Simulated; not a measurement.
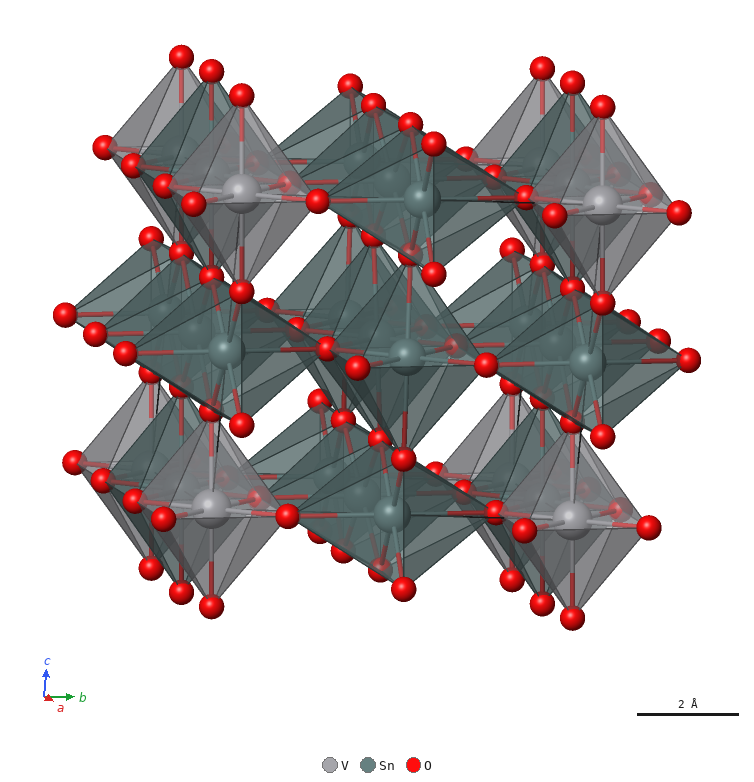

Fig. 1: The input geometry (polyhedral view of the reduced cell, seen slightly off an axis; polyhedra are completed across the faces of the cell).

VSn$_{7}$O$_{16}$: field-gradient calculation (part 1 of 3)

- system: VSn$_{7}$O$_{16}$ (defect cell, 24 atoms in the cell)
- method: DFT, PBE, plane waves, PAW, spin-polarised

Figures and captions count atoms from 1; the log counts them from 0 in places.

### Input
```yaml
crystal:
  lattice:
    - [-4.738, 4.738, 3.1865]
    - [4.738, -4.738, 3.1865]
    - [4.738, 4.738, -3.1865]
  atoms:
    - { symbol: V, position: [0.0009092819, 0.0009092819, 0.0], spin: 1.0 }
    - { symbol: Sn, position: [0.5006988452, 0.5006988452, 0.0], spin: 3.0 }
    - { symbol: Sn, position: [0.5007588631, 0.0007588631, 0.5], spin: 1.0 }
    - { symbol: Sn, position: [0.0007588631, 0.5007588631, 0.5], spin: 2.0 }
    - { symbol: Sn, position: [0.500910138, 0.500910138, 0.5001172469], spin: 3.0 }
    - { symbol: Sn, position: [0.0007928911, 0.0007928911, 0.4998827531], spin: 3.0 }
    - { symbol: Sn, position: [0.0006729341, 0.5008741173, 0.0], spin: 3.0 }
    - { symbol: Sn, position: [0.5008741173, 0.0006729341, 0.0], spin: 3.0 }
    - { symbol: O, position: [0.1471894978, 0.1471894978, 0.2926694556], spin: 3.0 }
    - { symbol: O, position: [0.6544733028, 0.6544733028, 0.307434254], spin: 2.0 }
    - { symbol: O, position: [0.6481298885, 0.1585254643, 0.8051797962], spin: 3.0 }
    - { symbol: O, position: [0.1585254643, 0.6481298885, 0.8051797962], spin: 2.0 }
    - { symbol: O, position: [0.653302521, 0.348226651, 0.5000060569], spin: 2.0 }
    - { symbol: O, position: [0.1532964641, 0.8482205941, 0.4999939431], spin: 3.0 }
    - { symbol: O, position: [0.142562238, 0.330547683, 0.0], spin: 2.0 }
    - { symbol: O, position: [0.6710916324, 0.8590327146, 0.0], spin: 3.0 }
    - { symbol: O, position: [0.3470390488, 0.3470390488, 0.692565746], spin: 3.0 }
    - { symbol: O, position: [0.8545200422, 0.8545200422, 0.7073305444], spin: 3.0 }
    - { symbol: O, position: [0.8429500923, 0.3533456681, 0.1948202038], spin: 3.0 }
    - { symbol: O, position: [0.3533456681, 0.8429500923, 0.1948202038], spin: 3.0 }
    - { symbol: O, position: [0.348226651, 0.653302521, 0.5000060569], spin: 2.0 }
    - { symbol: O, position: [0.8482205941, 0.1532964641, 0.4999939431], spin: 3.0 }
    - { symbol: O, position: [0.8590327146, 0.6710916324, 0.0], spin: 2.0 }
    - { symbol: O, position: [0.330547683, 0.142562238, 0.0], spin: 2.0 }
magnetization:
  spin_polarized: true
kpoints:
  mp_grid: { grid: [4, 4, 4], shift: [0.5, 0.5, 0.5] }
scf:
  occupations: { method: fermi_dirac, width: 0.01 }
hamiltonian:
  xc: pbe
  pseudopotentials: { kind: paw }
output:
  forces: true
  stress: true
  populations: true
  efg:
    quadrupole_moments_barn: { V: -0.052, Sn: -0.132, O: -0.02558 }
    contact_densities: true
  write_density: true
  write_potential: true
  elf: true
  volumetric_format: npy
```

Run as:
```bash
dft run input.yaml --threads 4 --pin off --max-ram 10240MiB --backend cpu --events-out ev --progress --plain --runs-dir out
```

### Output
```
Warning: where an SCF of this run starts from atoms to list the orders of its open shells, Sn (sites 1, 4, 5, 6, 7, from 0) starts with 2.00 μB on its 5p shell, in the place of the 3.00 μB that the deck gives it: its open shells can hold no more by Hund's first rule. To start from spheres of the given moment, type scf.initial_density.shell_occupations: []
Warning: where an SCF of this run starts from atoms to list the orders of its open shells, O (sites 8, 10, 13, 15, 16, 17, 18, 19, 21, from 0) starts with 2.00 μB on its 2p shell, in the place of the 3.00 μB that the deck gives it: its open shells can hold no more by Hund's first rule. To start from spheres of the given moment, type scf.initial_density.shell_occupations: []
Sn: output.efg is read without spin–orbit coupling, which moves field gradients at and beside such atoms by some per cent and up to a factor of two; PAW files take it under magnetization.noncollinear and magnetization.spin_orbit
Engine: dft, aarch64-unknown-linux-gnu
Pseudopotentials: kind: paw
Pseudopotential: V, paw, valence charge 13, recommended cutoff 420 eV (normal), V.paw
Pseudopotential: Sn, paw, valence charge 14, recommended cutoff 420 eV (normal), Sn.paw
Pseudopotential: O, paw, valence charge 6, recommended cutoff 420 eV (normal), O.paw
Functional definition: PBE
  parameter kappa = 0.804
  parameter beta = 0.06672455060314922
  exchange = pbe_x(kappa = kappa, mu = beta*pi^2/3)
  correlation = pbe_c(beta = beta)
Crystal: 24 atoms, lattice volume = 286.130 Å³
Basis set: ecut = 420 eV, 5619 PW (Γ), exchange–correlation on 100×100×100 points (8 copies of the dense FFT grid, shifted against one another)
Bands: 161, of which v1, the nominal top of the filled ones, is band 104 counted from 1 (103 counted from 0)
Symmetry: 1 space group operations
Space group: P1 (ITA 1), of the structure as read, at distance tolerance 6.6e-5 Å
Magnetic group: BNS 1.1 (UNI 1), of the structure as read, at distance tolerance 6.6e-5 Å
k-points: 32 of 64 (time reversal used)
Non-local potential: V, projectors of the file, l = 0: 3, l = 1: 2, l = 2: 3, l = 3: 1
Non-local potential: Sn, projectors of the file, l = 0: 2, l = 1: 2, l = 2: 2, l = 3: 2
Non-local potential: O, projectors of the file, l = 0: 2, l = 1: 2, l = 2: 1
PAW form: soft (Blöchl's): semilocal exchange-correlation on the pseudo side does not see the compensation charge
PAW one-centre angular grid: V, 590 points (default); XC on 64 Gauss nodes
PAW one-centre angular grid: Sn, 590 points (default); XC on 64 Gauss nodes
PAW one-centre angular grid: O, 110 points (default); XC on 64 Gauss nodes
Initial density: superposition of atomic densities (chi_scale 0.1, normalization cell, long waves kept (reshape's long-wave potential 0.01 eV rms))
Starting moments: Σ|m| = 60 μB on 24 of 24 sites
Initial wavefunctions: pseudopotential atomic-orbital guess
Functional: x = pbe(κ = 0.804, μ = 0.2195149727645171), c = pbe(β = 0.06672455060314922)
SCF iter   1: F=—  HF=-54138.815964 eV  |F-HF|=—  |Δ(HF+E_count)|=         —  Δρ=1.64e-1 (↑1.64e-1 ↓1.55e-1)  dr2=1.06e1  dr2_m=6.36e1  M=1.068 μB ∫|m|=2.418 μB  β_m=0.30  ethr=3.10e-3  ⟨swp⟩=6.7  Hψ=46159  notcnv=0  defer=562
Mixer restart at iter 1: flushing history
preconditioner: auto → Kerker (q_TF=auto, 2.585 Å⁻¹)  [metal: Δε(μ)=0.020 eV  Ē_g=22.340 eV  σ=0.010 eV  W_gap=0.40  n_scr=70 (ndim 8)  ℏωp=31.0 eV  f_vac=0.000  D(μ)=4.08/eV (n_scr^D=16)]
spin=Collinear: Kerker preconditioning applied to the charge; magnetization (m = ρ↑ − ρ↓) channel mixes plain (no charge-response kernel on spin).
SCF iter   2: F=—  HF=-54145.131099 eV  |F-HF|=—  |Δ(HF+E_count)|=    6.32e0  Δρ=1.15e-1 (↑1.09e-1 ↓1.15e-1)  dr2=5.65e0  dr2_m=3.13e1  M=1.000 μB ∫|m|=2.079 μB  β_m=0.65  ethr=3.10e-3  ⟨swp⟩=2.0  Hψ=13828  notcnv=0  defer=1417
preconditioner: auto → Resta (q_TF=auto, 2.585 Å⁻¹)  ε∞=2.9  [insulator: Δε(μ)=0.329 eV  Ē_g=22.213 eV  σ=0.010 eV  W_gap=0.71  n_scr=70 (ndim 8)  ℏωp=31.0 eV  f_vac=0.000  D(μ)=4.66/eV (n_scr^D=16)  ε∞_Penn≈2.9]
spin=Collinear: Resta preconditioning applied to the charge; magnetization (m = ρ↑ − ρ↓) channel mixes plain (no charge-response kernel on spin).
SCF iter   3: F=—  HF=-54161.445710 eV  |F-HF|=—  |Δ(HF+E_count)|=    1.63e1  Δρ=1.27e-2 (↑1.27e-2 ↓7.15e-3)  dr2=6.93e-1  dr2_m=8.63e-2  M=1.000 μB ∫|m|=1.330 μB  β_m=0.68  ethr=2.73e-3  ⟨swp⟩=2.1  Hψ=17830  notcnv=0  defer=1639
SCF iter   4: F=—  HF=-54161.535564 eV  |F-HF|=—  |Δ(HF+E_count)|=   8.99e-2  Δρ=5.45e-3 (↑5.45e-3 ↓4.51e-3)  dr2=2.44e-1  dr2_m=4.02e-3  M=1.000 μB ∫|m|=1.232 μB  β_m=0.74  ethr=3.35e-4  ⟨swp⟩=2.2  Hψ=20675  notcnv=0  defer=1646
SCF iter   5: F=—  HF=-54161.611949 eV  |F-HF|=—  |Δ(HF+E_count)|=   7.64e-2  Δρ=1.52e-3 (↑1.52e-3 ↓1.17e-3)  dr2=1.94e-2  dr2_m=3.82e-4  M=1.000 μB ∫|m|=1.242 μB  β_m=0.78  ethr=1.18e-4  ⟨swp⟩=3.0  Hψ=20027  notcnv=0  defer=1646
SCF iter   6: F=—  HF=-54161.619501 eV  |F-HF|=—  |Δ(HF+E_count)|=   7.55e-3  Δρ=3.88e-4 (↑3.49e-4 ↓3.88e-4)  dr2=9.30e-4  dr2_m=1.54e-5  M=1.000 μB ∫|m|=1.240 μB  β_m=0.84  ethr=9.38e-6  ⟨swp⟩=2.6  Hψ=18036  notcnv=0  defer=1646
SCF iter   7: F=—  HF=-54161.621324 eV  |F-HF|=—  |Δ(HF+E_count)|=   1.82e-3  Δρ=2.23e-4 (↑2.23e-4 ↓1.67e-4)  dr2=5.76e-4  dr2_m=2.83e-6  M=1.000 μB ∫|m|=1.242 μB  β_m=0.92  ethr=4.49e-7  ⟨swp⟩=2.0  Hψ=15472  notcnv=0  defer=1646
SCF iter   8: F=—  HF=-54161.621463 eV  |F-HF|=—  |Δ(HF+E_count)|=   1.39e-4  Δρ=5.27e-5 (↑5.27e-5 ↓4.73e-5)  dr2=2.12e-5  dr2_m=1.21e-7  M=1.000 μB ∫|m|=1.241 μB  β_m=0.87  ethr=2.78e-7  ⟨swp⟩=2.0  Hψ=17926  notcnv=0  defer=1646
SCF iter   9: F=—  HF=-54161.622030 eV  |F-HF|=—  |Δ(HF+E_count)|=   5.67e-4  Δρ=3.08e-5 (↑3.08e-5 ↓2.12e-5)  dr2=9.18e-6  dr2_m=9.27e-8  M=1.000 μB ∫|m|=1.241 μB  β_m=0.90  ethr=1.02e-8  ⟨swp⟩=2.0  Hψ=16896  notcnv=0  defer=1646
SCF iter  10: F=—  HF=-54161.622031 eV  |F-HF|=—  |Δ(HF+E_count)|=   7.66e-7  Δρ=7.53e-6 (↑7.53e-6 ↓6.23e-6)  dr2=4.90e-7  dr2_m=3.14e-9  M=1.000 μB ∫|m|=1.241 μB  β_m=0.91  ethr=4.43e-9  ⟨swp⟩=2.0  Hψ=14787  notcnv=0  defer=1646
SCF iter  11: F=—  HF=-54161.622031 eV  |F-HF|=—  |Δ(HF+E_count)|=   1.27e-7  Δρ=3.56e-6 (↑3.56e-6 ↓2.57e-6)  dr2=1.33e-7  dr2_m=8.41e-10  M=1.000 μB ∫|m|=1.241 μB  β_m=0.86  ethr=2.37e-10  ⟨swp⟩=2.0  Hψ=16928  notcnv=0  defer=1646
SCF iter  12: F=—  HF=-54161.622031 eV  |F-HF|=—  |Δ(HF+E_count)|=   1.32e-9  Δρ=9.67e-7 (↑9.67e-7 ↓7.03e-7)  dr2=1.02e-8  dr2_m=6.76e-11  M=1.000 μB ∫|m|=1.241 μB  β_m=0.93  ethr=6.42e-11  ⟨swp⟩=2.0  Hψ=13850  notcnv=0  defer=1646
SCF iter  13: F=-54161.622031 eV  HF=-54161.622031 eV  |F-HF|=2.18e-11  |Δ(HF+E_count)|=  5.60e-10  Δρ=1.14e-7 (↑1.14e-7 ↓1.10e-7)  dr2=1.30e-10  dr2_m=2.78e-13  M=1.000 μB ∫|m|=1.241 μB  ethr=4.92e-12  ⟨swp⟩=13.6  Hψ=68965  notcnv=0
SCF 1 converged in 13 iterations: F = -54161.622031 eV  dr2 = 1.30e-10
  greatest PAW one-centre occupation: 1.000 electrons in one spin orbital (limit 2), on the V atom at site 0 (counted from 0), in its partial waves of l = 0
```

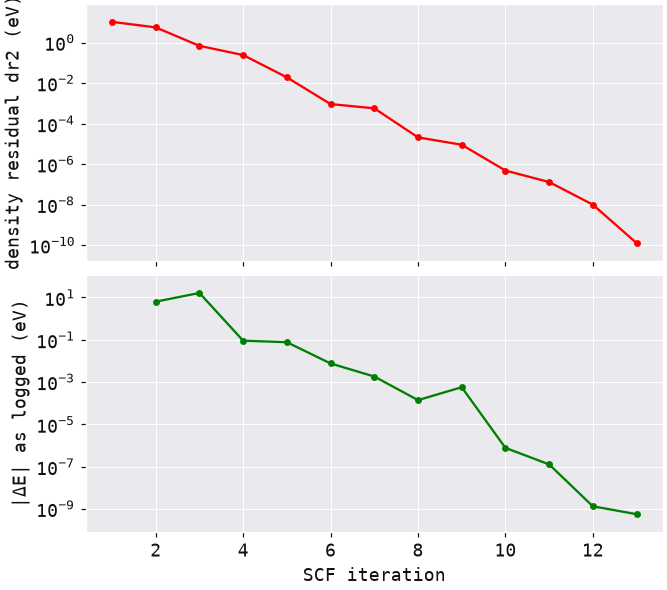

Fig. 2: Convergence of the self-consistent field: density residual dr2 and size of the energy change against the SCF iteration. The residual falls at every step.

```
SCF converged after 13 iterations
Magnetization: 1.0000 μB (104.0000 up, 103.0000 down)
Absolute magnetization: 1.2366 μB (∫|ρ↑−ρ↓|, with the PAW one-centre terms)
Spin contamination: 0.0088 ħ² per cell (⟨S²⟩ above its minimum at these occupations)
Per-site moments (μB) at R_I (Å): [(0.7868334936567004, 0.8085333476040246), (0.013191808158271775, 0.8497404031632763), (0.00011976480698541557, 0.8439983652276913), (0.0001197641373632972, 0.8439983652276913), (0.00042455160560606834, 0.8432219661003891), (0.00042455155925371913, 0.8432219661003891), (0.0027535178223820557, 0.8500737161126547), (0.0027535178180615083, 0.8500737161126547), (-0.01709085199947983, 0.8089308785538217), (0.0072035876850468205, 0.8456971402032176), (0.001211553348429983, 0.8439983652276917), (0.00121156125935372, 0.8439983652276917), (-0.00040615769626685746, 0.8432219661003891), (-0.0004061578970519074, 0.8432219661003891), (-0.012427024833008145, 0.8085333476040246), (-0.012332039339428528, 0.8088603814641816), (0.007203587709466895, 0.8456971402032171), (-0.01709085254188644, 0.8089308785538217), (0.0012115611308907627, 0.8439983652276913), (0.001211553343131729, 0.8439983652276913), (-0.00040615759417167067, 0.8432219661003891), (-0.00040615788938418016, 0.8432219661003891), (-0.012332038713260421, 0.8088603814641816), (-0.012427024535814785, 0.8085333476040246)]
Free energy (F): -54161.622031 eV
Harris-Foulkes:  -54161.622031 eV  (|F-HF|=2.18e-11)
Internal energy: -54161.622031 eV  (E = F + TS)
E sigma→0 (E₀):  -54161.622031 eV
Fermi energy:    10.895452 eV
--- Per-component energies (eV) ---
  E_band       = -686.467628
  E_kinetic    = 4470.389986
  E_local      = -11946.729303  (includes V_loc(G=0)·N_el)
  E_nonlocal   = 515.926477
  E_hartree    = 5988.261954
  E_xc         = -3967.519028
  E_vxc        = -2323.761727  (∫ρ·V_xc dr)
  E_paw        = -32677.478040  (= ΣΔE_a)
  E_vpaw       = -3378.857305  (= ΣTr[D̂ρ^β])
  E_aug_tail   = 0.040055  (compensation charges beyond the density's cutoff)
  E_ewald      = -16544.514132
  E_smearing   = -0.000000  (= −TS)
  E_closure    = -0.000000  (closes the sum)
  Σ components = -54161.622031   (vs F -54161.622031, Δ=0.00e0)
--- Forces (eV/Å), atoms counted from 1 ---
  atom   1  V      0.00000002     0.00000003    -0.00178573
  atom   2  Sn     0.00000000     0.00000002     0.01145782
  atom   3  Sn    -0.00000003    -0.00000002     0.00030634
  atom   4  Sn    -0.00000003    -0.00000002     0.00030637
  atom   5  Sn    -0.00247825    -0.00247826    -0.00390032
  atom   6  Sn     0.00247824     0.00247822    -0.00390029
  atom   7  Sn    -0.01061579     0.01061583    -0.00312247
  atom   8  Sn     0.01061585    -0.01061582    -0.00312248
  atom   9  O      0.00586851     0.00586852     0.00094183
  atom  10  O     -0.01148105    -0.01148107     0.00172372
  atom  11  O      0.00602938     0.00056121     0.00268637
  atom  12  O      0.00056122     0.00602927     0.00268637
  atom  13  O      0.00038114     0.00093578     0.00026782
  atom  14  O     -0.00093577    -0.00038115     0.00026777
  atom  15  O     -0.00170675     0.00170676    -0.00300304
  atom  16  O     -0.01089892     0.01089893    -0.00369041
  atom  17  O      0.01148105     0.01148106     0.00172370
  atom  18  O     -0.00586847    -0.00586848     0.00094185
  atom  19  O     -0.00056121    -0.00602926     0.00268637
  atom  20  O     -0.00602936    -0.00056121     0.00268637
  atom  21  O      0.00093577     0.00038113     0.00026776
  atom  22  O     -0.00038116    -0.00093577     0.00026782
  atom  23  O      0.01089891    -0.01089891    -0.00369044
  atom  24  O      0.00170674    -0.00170673    -0.00300300
  max |Σ_I F_I| component: 1.06e-7 eV/Å
--- Stress (GPa, compression-positive) ---
        5.005790       0.000205       0.000000
        0.000205       5.005790       0.000000
        0.000000       0.000000       6.227914
  P = ⅓ Tr σ = 5.4132 GPa (54.132 kbar)
```

The run behind this (24 atoms in its input) took 4.1 min on 4 threads of Arm Neoverse V1, with a peak memory of 2.8 GiB. The host was shared with other jobs. The program was a development build.
